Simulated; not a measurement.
**Single-point calculation, with input and output: AlBSiH6**

System: AlBSiH6.
Method: RHF-CCSD(T), frozen core/def2-TZVPP.

The geometry comes from this level: PBE0-D4/def2-TZVP.

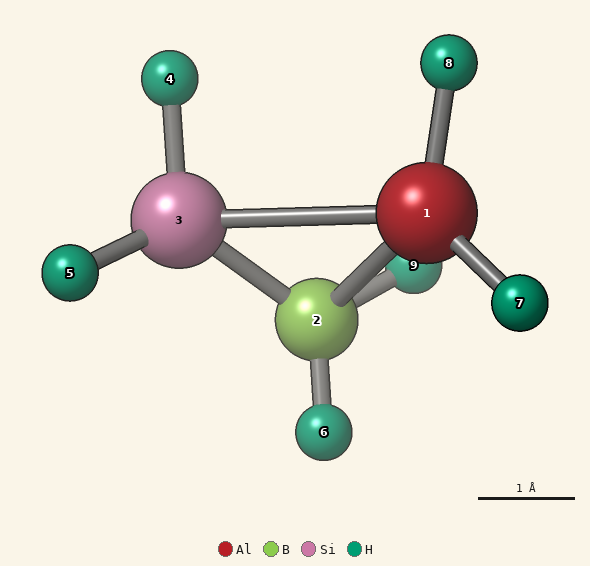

*The input geometry (ball-and-stick view, seen at a tilt; atoms are numbered from 1 in the order of the input). Sticks mark near contacts.*

Bond lengths as drawn: Al–B 2.17 Å, Al–H 1.58 Å, Al–Si 2.74 Å, B–H 1.19 to 1.24 Å, B–Si 1.86 Å and H–Si 1.48 Å.

## Input
```yaml
crystal:
  periodic: [false, false, false]
  atoms:
    - {symbol: Al, position_ang: [0.873241, -1.015643, 0.216428]}
    - {symbol: B, position_ang: [-0.216862, 0.752611, 0.844416]}
    - {symbol: Si, position_ang: [-0.907184, 0.757344, -0.878881]}
    - {symbol: H, position_ang: [-1.741855, -0.312796, -1.479344]}
    - {symbol: H, position_ang: [-0.540894, 1.780281, -1.888039]}
    - {symbol: H, position_ang: [0.515927, 1.593157, 1.264081]}
    - {symbol: H, position_ang: [2.371515, -0.996943, 0.727417]}
    - {symbol: H, position_ang: [0.154752, -2.360281, -0.216766]}
    - {symbol: H, position_ang: [-0.386967, -0.250911, 1.552674]}
basis:
  gaussian: {orbitals: def2-TZVPP}
correlation: {method: ccsd_t}
```

Hardware: 2 threads of Arm Neoverse V1, 23 GiB of memory available, shared host.

Launch command:
```bash
dft run in.yaml --threads 2 --pin off --events-out ev --progress --plain --max-ram 4352MiB
```

## What the program printed
```
Functional definition: HF
  name "HF"
  cite "Fock, Z. Phys. 61, 126 (1930) doi:10.1007/BF01340294"
  parent pbe
  exchange = exact_x
  correlation = 0
1133 factors; integrals over basis functions are off by at most 1.3e-3 eV
mean field evaluation 1: about -15208.5212 eV, gradient 2.1e1 eV
mean field evaluation 2: about -15208.7097 eV, gradient 2.1e1 eV
mean field evaluation 4: about -15210.6739 eV, gradient 2.8e0 eV
mean field evaluation 8: about -15210.7168 eV, gradient 1.5e-1 eV
mean field evaluation 16: about -15210.1939 eV, gradient 8.2e0 eV
mean field -15210.71706517 eV, -558.9835419508 hartree, gradient 3.1e-6 eV, S^2 0.000000; 0 other end points of the search recorded, 0 dependent functions left out
11 core orbitals not correlated: weight in the atoms' cores, before any rotation towards them, 1.000 or more for the frozen orbitals, at most 0.000 for the correlated occupied ones
reference -15210.71706517 eV, -558.9835419508 hartree; 8, 8 occupied and 180, 180 virtual orbitals, 1133 factors
second order -9.10242601 eV of doubles, -0.00000000 eV of singles
cycle   1  -10.03783555 eV  change   -9.4e-1 eV  update   8.5e-2
cycle   2  -10.42801643 eV  change   -3.9e-1 eV  update   2.9e-2
cycle   3  -10.47185031 eV  change   -4.4e-2 eV  update   1.0e-2
cycle   4  -10.46881868 eV  change    3.0e-3 eV  update   3.5e-3
cycle   5  -10.46764435 eV  change    1.2e-3 eV  update   1.2e-3
cycle   6  -10.46746143 eV  change    1.8e-4 eV  update   5.0e-4
cycle   7  -10.46759290 eV  change   -1.3e-4 eV  update   2.0e-4
cycle   8  -10.46765590 eV  change   -6.3e-5 eV  update   8.9e-5
cycle   9  -10.46763949 eV  change    1.6e-5 eV  update   2.9e-5
cycle  10  -10.46762858 eV  change    1.1e-5 eV  update   1.1e-5
```

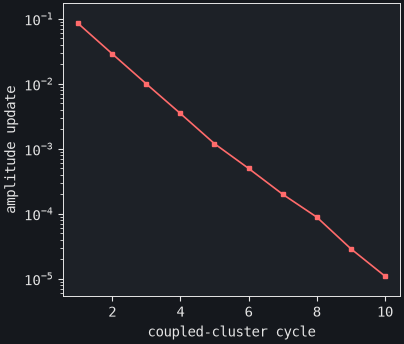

*Convergence of the coupled-cluster equations: amplitude update against the coupled-cluster cycle.*

The residual falls at every step.

```
perturbative correction -0.42791520 eV, -0.0157255935 hartree
Total energy: -15221.61260896 eV, -559.3839457997 hartree
```

## Summary

| quantity | value |
| --- | --- |
| outcome | converged |
| total energy | −15221.6126 eV |
| mean-field energy | −15210.7171 eV |
| CCSD correlation | −10.4676 eV |
| (T) correction | −0.4279 eV |
| T1 diagnostic | 0.014 |
| SCF solution under orbital rotations | stable |
| wall time | 30 s (CPU time 59 s) |
| peak memory | 2.1 GiB |
